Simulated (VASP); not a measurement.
# Electronic density of states of ScGa₃

ScGa₃ (space group Pm3̄m, No. 221), with a = 3.992 Å. Calculated in VASP with the LDA functional (10 × 10 × 10 k-points). The cell was relaxed with LDA. Zero is the Fermi level.

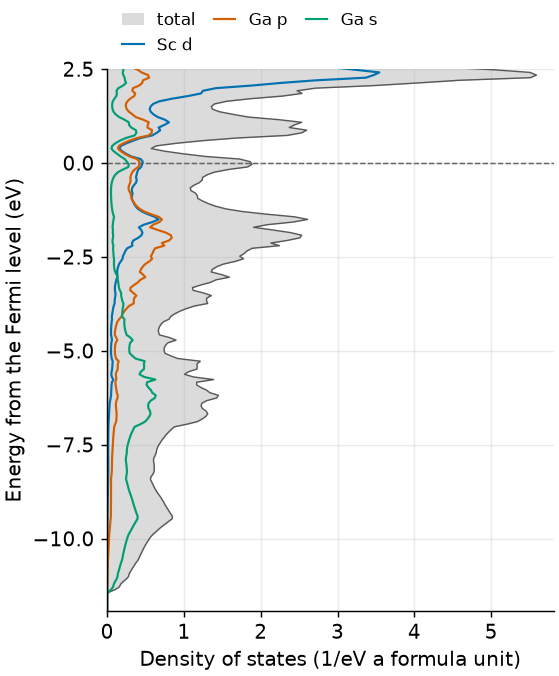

At the Fermi level there are 1.9 states per eV and formula unit. Free of electron–phonon enhancement, the electronic heat capacity that goes with it has γ = 4.4 mJ/(mol K²). The filled states reach without a break from zero down to about −11.4 eV and hold 12 electrons a formula unit. The run's other 38 electrons a formula unit lie deeper. What lies between the atoms' spheres is in the total alone.

Run time: 26 s on 4 MPI ranks of Intel Xeon Platinum 8488C (Sapphire Rapids), shared host (VASP, SCF and DOS, LDA, ScGa3, 4 atoms, k-mesh 10×10×10, cutoff 400 eV).
